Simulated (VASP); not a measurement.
# Density of states of PbF₂

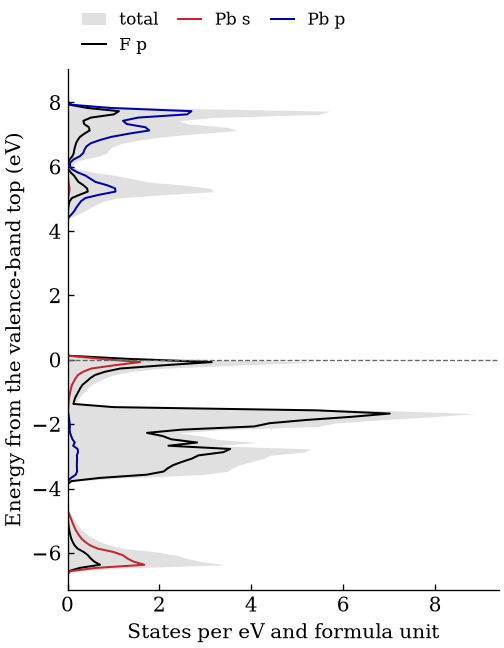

Fluorocronite (PbF₂), cubic, space group Fm3̄m (No. 225), a = 5.923 Å. Calculated in VASP with the AM05 functional (12 × 12 × 12 k-points). Projections count the spheres around the atoms, so they don't add up to the total; percentages are shares of the projected part. Zero is the top of the valence band.

The uppermost 1 eV of the filled states is mainly F p (68 %) with Pb s (31 %). A gap of 4.4 eV follows; the lowest empty states (up to 1.5 eV above the edge) are mostly Pb p (67 %) with F p (23 %). Two groups of filled states stand apart in the plot, 1.0 eV from each other: 12 electrons per formula unit between −3.8 and 0.0 eV (F p leads) and 2 electrons per formula unit between −6.6 and −4.8 eV (Pb s leads). The tallest filled peak in the plot stands near −1.7 eV and is almost purely F p (98 %).

AM05 as a rule gives too small a gap. Spin–orbit coupling is left out. It splits the 6p states of Pb by over 1 eV, which narrows such gaps, often by several tenths of an eV.

Measured cost: 17 s on 2 MPI ranks of Intel Xeon 6975P-C (Granite Rapids), shared host (VASP, SCF and DOS, AM05, PbF2, 3 atoms, k-mesh 12×12×12, cutoff 520 eV).
